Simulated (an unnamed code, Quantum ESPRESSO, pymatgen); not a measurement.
# Which functional reproduces the cell of Na3AgO2?

A determination of Na3AgO2 (doi:10.1002/zaac.19824850109, 1982; from the Crystallography Open Database) has the symmetry Ibam by its coordinates and, in the standard setting, a = 5.4630 Å, b = 10.9260 Å, c = 5.9260 Å; the temperature isn't stated. Of 1 other database entry left by a screen for date, conditions and known doubts (one for each paper, copies merged, outliers from papers on other subjects dropped), 1 agrees within 0.3 % on the edges; its volume differs by -0.4 %. The paper may order the axes otherwise. The calculations give a static lattice, without the thermal and zero-point expansion that the measured cell holds, so a cell somewhat smaller than measured can be the better one. How near does each level of theory come, and at what cost?

Method: plane-wave DFT, scalar-relativistic, without spin-orbit coupling; levels PBEsol, LDA and PBEsol-D3(BJ), program as each step says, in the unnamed code.

## (1) Starting point

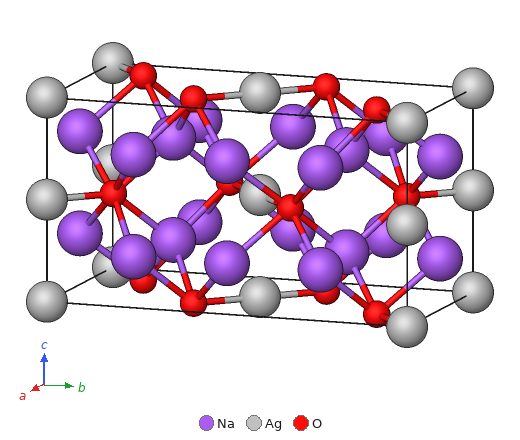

The cell as given, slightly off an axis (sodium purple, silver light grey, oxygen red). This picture shows the conventional cell, with its axes. Bonds to atoms that aren't drawn are left out. Some periodic images of atoms are drawn too.

## (2) PBEsol, the base run

The work starts with PBEsol at the base settings of this series. The cutoff is 420 eV.

input.yaml

```yaml
crystal:
  lattice:
    - [-2.7315, 5.463, 2.963]
    - [2.7315, -5.463, 2.963]
    - [2.7315, 5.463, -2.963]
  atoms:
    - { symbol: Na, position: [0.25, 0.75, 0.5] }
    - { symbol: Na, position: [0.75, 0.25, 0.5] }
    - { symbol: Na, position: [0.4905, 0.25, 0.2405] }
    - { symbol: Na, position: [0.0095, 0.25, 0.7595] }
    - { symbol: Na, position: [0.5095, 0.75, 0.7595] }
    - { symbol: Na, position: [0.9905, 0.75, 0.2405] }
    - { symbol: Ag, position: [0.0, 0.0, 0.0] }
    - { symbol: Ag, position: [0.5, 0.5, 0.0] }
    - { symbol: O, position: [0.1344, 0.2735, 0.4079] }
    - { symbol: O, position: [0.8656, 0.7265, 0.5921] }
    - { symbol: O, position: [0.3656, 0.7735, 0.1391] }
    - { symbol: O, position: [0.6344, 0.2265, 0.8609] }
kpoints:
  mp_grid: { grid: [7, 7, 7] }
scf:
  occupations: { method: fermi_dirac, width: 0.05 }
hamiltonian:
  xc: pbesol
  pseudopotentials: { kind: paw, paw: { folder: soft_1 }, xc_functional: pbe }
relax:
  f_tol: 0.01
  max_steps: 60
  cell: { stress_tol: 0.02 }
output:
  forces: true
  stress: true
```

Launch:

```console
$ dft run input.yaml --threads 4 --pin off --max-ram 8192MiB --backend cpu --events-out ev --progress --plain --runs-dir out
```

Numbers of over 12 decimals in the logs are rounded to 6 here.

The log of the run:

```text
Engine: dft, aarch64-unknown-linux-gnu
Pseudopotentials: kind: paw
Pseudopotential: Na, paw, valence charge 9, recommended cutoff 420 eV (normal), soft_1/Na.paw
Pseudopotential: Ag, paw, valence charge 19, recommended cutoff 420 eV (normal), soft_1/Ag.paw
Pseudopotential: O, paw, valence charge 6, recommended cutoff 420 eV (normal), soft_1/O.paw
Functional definition: PBEsol
  exchange = pbesol_x
  correlation = pbesol_c
Crystal: 12 atoms, lattice volume = 176.858 Å³
Basis set: ecut = 420 eV, 3447 PW (Γ), exchange–correlation on 96×96×96 points (8 copies of the dense FFT grid, shifted against one another)
Bands: 70, of which v1, the nominal top of the filled ones, is band 58 counted from 1 (57 counted from 0)
Symmetry: 8 space group operations
Space group: Ibam (ITA 72), of the structure as read, at distance tolerance 5.6e-5 Å
k-points: 64 of 343
Non-local potential: Na, projectors of the file, l = 0: 3, l = 1: 2, l = 2: 1
Non-local potential: Ag, projectors of the file, l = 0: 3, l = 1: 2, l = 2: 2, l = 3: 1
Non-local potential: O, projectors of the file, l = 0: 2, l = 1: 2, l = 2: 1
PAW form: soft (Blöchl's): semilocal exchange-correlation on the pseudo side does not see the compensation charge
PAW frozen core: Na, regenerated for the run's functional, and the local potential with it (the file was generated under x = pbe(κ = 0.804, μ = 0.219515), c = pbe(β = 0.066725))
PAW frozen core: Ag, regenerated for the run's functional, and the local potential with it (the file was generated under x = pbe(κ = 0.804, μ = 0.219515), c = pbe(β = 0.066725))
PAW frozen core: O, regenerated for the run's functional, and the local potential with it (the file was generated under x = pbe(κ = 0.804, μ = 0.219515), c = pbe(β = 0.066725))
PAW one-centre angular grid: Na, 110 points (default); XC on 64 Gauss nodes
PAW one-centre angular grid: Ag, 590 points (default); XC on 64 Gauss nodes
PAW one-centre angular grid: O, 110 points (default); XC on 64 Gauss nodes
Initial density: superposition of atomic densities (chi_scale 0.1, normalization cell, long waves kept (reshape's long-wave potential 0.01 eV rms))
Initial wavefunctions: pseudopotential atomic-orbital guess
Functional: x = pbesol(κ = 0.804, μ = 0.123457), c = pbesol(β = 0.046)
SCF iter   1: F=—  HF=-26150.046746 eV  |F-HF|=—  |Δ(HF+E_count)|=         —  Δρ=1.07e-1  dr2=1.60e1  ethr=3.10e-3  ⟨swp⟩=6.0  Hψ=15162  notcnv=0  defer=4
preconditioner: auto → Resta (q_TF=auto, 2.543 Å⁻¹)  ε∞=5.2  [insulator: Δε(μ)=0.112 eV  Ē_g=9.852 eV  σ=0.050 eV  W_gap=0.50  n_scr=48 (ndim 8)  ℏωp=20.1 eV  f_vac=0.000  D(μ)=0.11/eV (n_scr^D=0)  ε∞_Penn≈5.2]
SCF iter   2: F=—  HF=-26146.234602 eV  |F-HF|=—  |Δ(HF+E_count)|=    3.81e0  Δρ=3.75e-2  dr2=2.74e0  ethr=3.10e-3  ⟨swp⟩=2.8  Hψ=8525  notcnv=0  defer=413
SCF iter   3: F=—  HF=-26145.530010 eV  |F-HF|=—  |Δ(HF+E_count)|=   7.05e-1  Δρ=9.56e-3  dr2=3.20e-1  ethr=2.36e-3  ⟨swp⟩=3.2  Hψ=6270  notcnv=0  defer=413
SCF iter   4: F=—  HF=-26145.436114 eV  |F-HF|=—  |Δ(HF+E_count)|=   9.39e-2  Δρ=3.17e-3  dr2=1.86e-2  ethr=2.76e-4  ⟨swp⟩=3.1  Hψ=6211  notcnv=0  defer=425
SCF iter   5: F=—  HF=-26145.435077 eV  |F-HF|=—  |Δ(HF+E_count)|=   1.04e-3  Δρ=1.15e-3  dr2=2.57e-3  ethr=1.60e-5  ⟨swp⟩=2.0  Hψ=8451  notcnv=0  defer=424
SCF iter   6: F=—  HF=-26145.435725 eV  |F-HF|=—  |Δ(HF+E_count)|=   6.48e-4  Δρ=3.39e-4  dr2=2.74e-4  ethr=2.22e-6  ⟨swp⟩=2.0  Hψ=7613  notcnv=0  defer=424
SCF iter   7: F=—  HF=-26145.435832 eV  |F-HF|=—  |Δ(HF+E_count)|=   1.07e-4  Δρ=9.99e-5  dr2=2.39e-5  ethr=2.36e-7  ⟨swp⟩=2.0  Hψ=5440  notcnv=0  defer=424
SCF iter   8: F=—  HF=-26145.435864 eV  |F-HF|=—  |Δ(HF+E_count)|=   3.16e-5  Δρ=3.61e-5  dr2=1.89e-6  ethr=2.06e-8  ⟨swp⟩=2.0  Hψ=7237  notcnv=0  defer=424
SCF iter   9: F=—  HF=-26145.435864 eV  |F-HF|=—  |Δ(HF+E_count)|=   8.43e-8  Δρ=8.91e-6  dr2=1.03e-7  ethr=1.63e-9  ⟨swp⟩=2.0  Hψ=7232  notcnv=0  defer=424
SCF iter  10: F=-26145.435864 eV  HF=-26145.435864 eV  |F-HF|=1.38e-9  |Δ(HF+E_count)|=   4.10e-8  Δρ=2.32e-6  dr2=1.06e-8  ethr=8.62e-11  ⟨swp⟩=4.0  Hψ=13555  notcnv=0
SCF 1 converged in 10 iterations: F = -26145.435864 eV  dr2 = 1.06e-8
  greatest PAW one-centre occupation: 1.001 electrons in one spin orbital (limit 2), on the Ag atom at site 7 (counted from 0), in its partial waves of l = 0
relax step   1: F+E_penalty+E_count = -26145.43586380 eV  Δ(F+E_penalty+E_count) = +0.000e0 eV  max|allowed force component| = 1.548e-1 eV/Å  Δτ_max = 0.0000 Å  P = -1.195 GPa  Ω = 176.858 Å³  (10 SCF iters, dr2 threshold 1.00e-7 eV, accepted)
[...]
relax step   2: F+E_penalty+E_count = -26145.45240638 eV  Δ(F+E_penalty+E_count) = -1.654e-2 eV  max|allowed force component| = 6.980e-2 eV/Å  Δτ_max = 0.0078 Å  P = -0.396 GPa  Ω = 174.799 Å³  energy of the carried Pulay correction = +2.612e-3 eV  (6 SCF iters, dr2 threshold 1.20e-6 eV, accepted)
[...]
relax step   3: F+E_penalty+E_count = -26145.45581563 eV  Δ(F+E_penalty+E_count) = -3.409e-3 eV  max|allowed force component| = 4.974e-3 eV/Å  Δτ_max = 0.0049 Å  P = +0.030 GPa  Ω = 173.859 Å³  energy of the carried Pulay correction = +3.815e-3 eV  (5 SCF iters, dr2 threshold 7.44e-7 eV, accepted)
[...]
relax step   4: F+E_penalty+E_count = -26145.45578167 eV  Δ(F+E_penalty+E_count) = +3.396e-5 eV  max|allowed force component| = 2.077e-3 eV/Å  Δτ_max = 0.0015 Å  P = +0.005 GPa  Ω = 173.942 Å³  energy of the carried Pulay correction = +3.709e-3 eV  (6 SCF iters, dr2 threshold 1.19e-8 eV, accepted)
[...]
relax step   5: F+E_penalty+E_count = -26145.45234986 eV  Δ(F+E_penalty+E_count) = +3.432e-3 eV  max|allowed force component| = 2.198e-3 eV/Å  Δτ_max = 0.0000 Å  P = -0.028 GPa  Ω = 173.942 Å³  stress off target by 3.33e-2 GPa  SCF on the basis re-selected at this cell (its energy is not comparable with the rows above)  (6 SCF iters)
[...]
relax step   6: F+E_penalty+E_count = -26145.45246452 eV  Δ(F+E_penalty+E_count) = -1.147e-4 eV  max|allowed force component| = 1.278e-3 eV/Å  Δτ_max = 0.0005 Å  P = +0.001 GPa  Ω = 173.857 Å³  energy of the carried Pulay correction = +1.085e-4 eV  (6 SCF iters, dr2 threshold 2.78e-9 eV, accepted)
[...]
relax step   7: F+E_penalty+E_count = -26145.45237401 eV  Δ(F+E_penalty+E_count) = +9.052e-5 eV  max|allowed force component| = 1.284e-3 eV/Å  Δτ_max = 0.0000 Å  P = +0.001 GPa  Ω = 173.857 Å³  stress off target by 6.03e-3 GPa  SCF on the basis re-selected at this cell (its energy is not comparable with the rows above)  (4 SCF iters)
basis re-selected at this cell: Δ(F+E_penalty+E_count) = +9.052e-5 eV, ΔP = -0.001 GPa vs the last step (what re-selecting the basis moved, of the pressure what is left beyond the Pulay correction that the steps carried, after the strain that the cell walked since its last selection, with what the two solves' SCF thresholds leave and, on support functions, any second-order correction that the steps lacked; it is no m [...]
SCF converged after 4 iterations
Free energy (F): -26145.452374 eV
Harris-Foulkes:  -26145.452374 eV  (|F-HF|=1.09e-11)
Internal energy: -26145.452374 eV  (E = F + TS)
E sigma→0 (E₀):  -26145.452374 eV
Entropy (-TS):   -0.000000 eV (-0.000 meV/atom)
Fermi energy:    7.013958 eV
--- Per-component energies (eV) ---
  E_band       = -1939.063531
  E_kinetic    = 2288.629856
  E_local      = -15188.164019  (includes V_loc(G=0)·N_el)
  E_nonlocal   = 1954.379711
  E_hartree    = 5906.059811
  E_xc         = -820.161239
  E_vxc        = -1050.902262  (∫ρ·V_xc dr)
  E_paw        = -10101.660270  (= ΣΔE_a)
  E_vpaw       = -1755.130628  (= ΣTr[D̂ρ^β])
  E_aug_tail   = 0.004107  (compensation charges beyond the density's cutoff)
  E_ewald      = -10185.655124
  E_core_change = 1.114795  (= ΣΔE_core)
  E_smearing   = -0.000000  (= −TS)
  E_closure    = 0.000000  (closes the sum)
  Σ components = -26145.452374   (vs F -26145.452374, Δ=0.00e0)
--- Forces (eV/Å), atoms counted from 1 ---
  atom   1  Na     0.00000000     0.00000000     0.00000000
  atom   2  Na     0.00000000     0.00000000     0.00000000
  atom   3  Na     0.00000000     0.00031299    -0.00000000
  atom   4  Na     0.00000000    -0.00031299    -0.00000000
  atom   5  Na     0.00000000    -0.00031299     0.00000000
  atom   6  Na     0.00000000     0.00031299     0.00000000
  atom   7  Ag     0.00000000     0.00000000     0.00000000
  atom   8  Ag     0.00000000     0.00000000    -0.00000000
  atom   9  O     -0.00128447     0.00040864    -0.00000000
  atom  10  O      0.00128447    -0.00040864     0.00000000
  atom  11  O     -0.00128447    -0.00040864     0.00000000
  atom  12  O      0.00128447     0.00040864    -0.00000000
  max |Σ_I F_I| component: 4.77e-18 eV/Å
--- Stress (GPa, compression-positive) ---
        0.006035       0.000000       0.000000
        0.000000      -0.001760       0.000000
        0.000000       0.000000      -0.001775
  P = ⅓ Tr σ = 0.0008 GPa (0.008 kbar)
--- Relaxed structure (5 steps of the walk, 5 accepted, 2 SCFs on fresh bases) ---
  F+E_penalty+E_count = -26145.45237401 eV   max|allowed force component| = 1.284e-3 eV/Å   (the final SCF, on the basis selected at the relaxed cell)
  cell:  # Å, volume = 173.8569 Å³
    - [-2.716141, 5.421338, 2.951705]
    - [2.716141, -5.421338, 2.951705]
    - [2.716141, 5.421338, -2.951705]
  atoms:
    - { symbol: Na, position: [0.25, 0.750000, 0.500000] }
    - { symbol: Na, position: [0.750000, 0.25, 0.500000] }
    - { symbol: Na, position: [0.489279, 0.250000, 0.239279] }
    - { symbol: Na, position: [0.010721, 0.250000, 0.760721] }
    - { symbol: Na, position: [0.510721, 0.750000, 0.760721] }
    - { symbol: Na, position: [0.989279, 0.750000, 0.239279] }
    - { symbol: Ag, position: [0, 0, 0] }
    - { symbol: Ag, position: [0.500000, 0.500000, 0] }
    - { symbol: O, position: [0.134531, 0.271662, 0.406193] }
    - { symbol: O, position: [0.865469, 0.728338, 0.593807] }
    - { symbol: O, position: [0.365469, 0.771662, 0.137131] }
    - { symbol: O, position: [0.634531, 0.228338, 0.862869] }
```

It took 66 s on 4 threads of Arm Neoverse V1, shared host; peak memory 0.96 GiB; 4.3 min of CPU time.

The PAW files were generated with PBE; the program regenerates their frozen core and local potential for this functional.

Relaxation path:

| step | energy less that of the first step (eV) | largest force component (eV/Å) | pressure (GPa) | volume (Å³) |
| --- | --- | --- | --- | --- |
| 1 | 0.0000 | 0.1548 | -1.20 | 176.86 |
| 2 | -0.0165 | 0.0698 | -0.40 | 174.80 |
| 3 | -0.0200 | 0.0050 | 0.03 | 173.86 |
| 4 | -0.0199 | 0.0021 | 0.00 | 173.94 |
| 5* | -0.0165 | 0.0022 | -0.03 | 173.94 |
| 6 | -0.0166 | 0.0013 | 0.00 | 173.86 |
| 7* | -0.0165 | 0.0013 | 0.00 | 173.86 |

Relaxation steps marked * repeat the geometry before them on a plane-wave basis chosen anew for their cell, so energy and pressure can jump there.

Forces are held to the 8 operations that the run works with; a distortion that breaks them can't arise in this run.

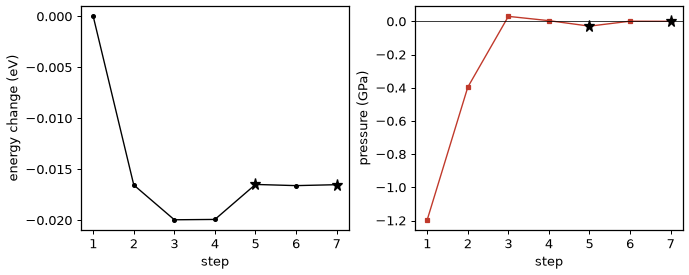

Energy and pressure along the relaxation. Stars mark steps on a basis chosen anew.

| conventional cell, symmetrised | before | after | change |
| --- | --- | --- | --- |
| a (Å) | 5.463 | 5.432 | -0.6 % |
| b (Å) | 10.926 | 10.843 | -0.8 % |
| c (Å) | 5.926 | 5.903 | -0.4 % |
| volume (Å³/atom) | 14.74 | 14.49 | -1.7 % |

The atoms that moved most (Å, as changes of fractional coordinates times the final cell):

| atom | dx | dy | dz | length |
| --- | --- | --- | --- | --- |
| Na3 | 0.000 | -0.013 | 0.000 | 0.013 |
| Na6 | 0.000 | -0.013 | 0.000 | 0.013 |
| Na5 | 0.000 | 0.013 | 0.000 | 0.013 |
| Na4 | 0.000 | 0.013 | 0.000 | 0.013 |
| O9 | -0.010 | 0.001 | 0.000 | 0.010 |
| O11 | -0.010 | -0.001 | 0.000 | 0.010 |
| O10 | 0.010 | -0.001 | 0.000 | 0.010 |
| O12 | 0.010 | 0.001 | 0.000 | 0.010 |

Final coordinates:

```cif
data_structure
_symmetry_space_group_name_H-M 'P 1'
_symmetry_Int_Tables_number 1
_cell_length_a 6.7440
_cell_length_b 6.7440
_cell_length_c 6.7440
_cell_angle_alpha 132.499
_cell_angle_beta 72.995
_cell_angle_gamma 128.088
_cell_volume 173.86
loop_
_atom_site_label
_atom_site_type_symbol
_atom_site_fract_x
_atom_site_fract_y
_atom_site_fract_z
_atom_site_occupancy
Na1 Na 0.25000 0.75000 0.50000 1
Na2 Na 0.75000 0.25000 0.50000 1
Na3 Na 0.48928 0.25000 0.23928 1
Na4 Na 0.01072 0.25000 0.76072 1
Na5 Na 0.51072 0.75000 0.76072 1
Na6 Na 0.98928 0.75000 0.23928 1
Ag7 Ag 0.00000 0.00000 0.00000 1
Ag8 Ag 0.50000 0.50000 0.00000 1
O9 O 0.13453 0.27166 0.40619 1
O10 O 0.86547 0.72834 0.59381 1
O11 O 0.36547 0.77166 0.13713 1
O12 O 0.63453 0.22834 0.86287 1
```

Conventional cell: a = 5.4323 Å (-0.56 %), b = 10.8427 Å (-0.76 %), c = 5.9034 Å (-0.38 %); volume 14.488 Å³ an atom.

PBEsol: volume error -1.7 %.

## (3) PBEsol, fixed cell

Holding the measured cell shows how hard the functional pushes on it, and relaxing the atoms shows whether the given positions are at rest.

Edit input.yaml of step 2 so:

```diff
@@ -28,3 +28,2 @@
   max_steps: 60
-  cell: { stress_tol: 0.02 }
 output:
```

The log of the run:

```text
[...]
- { symbol: Na, position: [0.510630, 0.75, 0.760630] }
    - { symbol: Na, position: [0.989370, 0.750000, 0.239370] }
    - { symbol: Ag, position: [0, 0, 0] }
    - { symbol: Ag, position: [0.500000, 0.500000, 0] }
    - { symbol: O, position: [0.134242, 0.270108, 0.404349] }
    - { symbol: O, position: [0.865758, 0.729892, 0.595651] }
    - { symbol: O, position: [0.365758, 0.770108, 0.135866] }
    - { symbol: O, position: [0.634242, 0.229892, 0.864134] }
[key lines of the parts left out:]
SCF converged after 2 iterations
Free energy (F): -26145.443343 eV
Fermi energy:    6.811495 eV
P = ⅓ Tr σ = -0.9099 GPa (-9.099 kbar)
```

It took 27 s on 4 threads; peak memory 0.95 GiB.

Fixed cell: the pressure is -0.9 GPa, so this level wants a smaller cell; atoms move by 0.019 Å at most.

## (4) LDA

The local density approximation comes next; it usually gives cells that are too small.

Edit input.yaml of step 3 so:

```diff
@@ -23,3 +23,3 @@
 hamiltonian:
-  xc: pbesol
+  xc: lda
   pseudopotentials: { kind: paw, paw: { folder: soft_1 }, xc_functional: pbe }
@@ -28,2 +28,3 @@
   max_steps: 60
+  cell: { stress_tol: 0.02 }
 output:
```

The log of the run:

```text
[...]
Crystal: 12 atoms, lattice volume = 176.858 Å³
Basis set: ecut = 420 eV, 3447 PW (Γ)
Bands: 70, of which v1, the nominal top of the filled ones, is band 58 counted from 1 (57 counted from 0)
Symmetry: 8 space group operations
[...]
k-points: 64 of 343
[...]
- { symbol: Na, position: [0.010217, 0.250000, 0.760217] }
    - { symbol: Na, position: [0.510217, 0.75, 0.760217] }
    - { symbol: Na, position: [0.989783, 0.75, 0.239783] }
    - { symbol: Ag, position: [0, 0, 0] }
    - { symbol: Ag, position: [0.5, 0.5, 0] }
    - { symbol: O, position: [0.135001, 0.273500, 0.408501] }
    - { symbol: O, position: [0.864999, 0.726500, 0.591499] }
    - { symbol: O, position: [0.364999, 0.773500, 0.138499] }
    - { symbol: O, position: [0.635001, 0.226500, 0.861501] }
[key lines of the parts left out:]
SCF converged after 6 iterations
Free energy (F): -25939.964949 eV
Fermi energy:    7.508474 eV
P = ⅓ Tr σ = -0.0047 GPa (-0.047 kbar)
```

The job ended after 69 s (4 threads; peak memory 0.93 GiB; 4.5 min of CPU time).

Conventional cell: a = 5.3307 Å (-2.42 %), b = 10.6430 Å (-2.59 %), c = 5.7725 Å (-2.59 %); volume 13.646 Å³ an atom.

LDA: volume error -7.4 %, against -1.7 % for PBEsol; the edges move by 2.22 % at most.

## (5) PBEsol-D3(BJ)

A dispersion term is added to PBEsol, to see how much it pulls the cell in.

Edit input.yaml of step 4 so:

```diff
@@ -23,4 +23,5 @@
 hamiltonian:
-  xc: lda
+  xc: pbesol
   pseudopotentials: { kind: paw, paw: { folder: soft_1 }, xc_functional: pbe }
+  dispersion: d3bj
 relax:
```

The log of the run:

```text
[...]
Crystal: 12 atoms, lattice volume = 176.858 Å³
Basis set: ecut = 420 eV, 3447 PW (Γ), exchange–correlation on 96×96×96 points (8 copies of the dense FFT grid, shifted against one another)
Bands: 70, of which v1, the nominal top of the filled ones, is band 58 counted from 1 (57 counted from 0)
Symmetry: 8 space group operations
[...]
k-points: 64 of 343
[...]
- { symbol: Na, position: [0.510443, 0.75, 0.760443] }
    - { symbol: Na, position: [0.989557, 0.750000, 0.239557] }
    - { symbol: Ag, position: [0, 0, 0] }
    - { symbol: Ag, position: [0.5, 0.5, 0] }
    - { symbol: O, position: [0.135360, 0.274877, 0.410237] }
    - { symbol: O, position: [0.864640, 0.725123, 0.589763] }
    - { symbol: O, position: [0.364640, 0.774877, 0.139517] }
    - { symbol: O, position: [0.635360, 0.225123, 0.860483] }
[key lines of the parts left out:]
SCF converged after 6 iterations
Free energy (F): -26148.479834 eV
Fermi energy:    7.648322 eV
P = ⅓ Tr σ = 0.0007 GPa (0.007 kbar)
```

The job ended after 75 s (4 threads; peak memory 0.96 GiB).

Conventional cell: a = 5.3426 Å (-2.20 %), b = 10.6800 Å (-2.25 %), c = 5.7945 Å (-2.22 %); volume 13.776 Å³ an atom.

PBEsol-D3(BJ): volume error -6.5 %, against -1.7 % for PBEsol; the edges move by 1.85 % at most.

(Part 1 of 2 ends here.)

[Logs are printed without paths, hosts, clocks, repeated set-up lines and the standing remarks that a program may print on its own settings, such as how far it seeks lower states.]

[Hosts, paths, dates, database ids (printed as entryN), source tags and the programs' standing remarks are cut or masked in the printed files.]

[Quantum ESPRESSO's closing line is left out.]

[This study's Quantum ESPRESSO runs used version 7.5.]
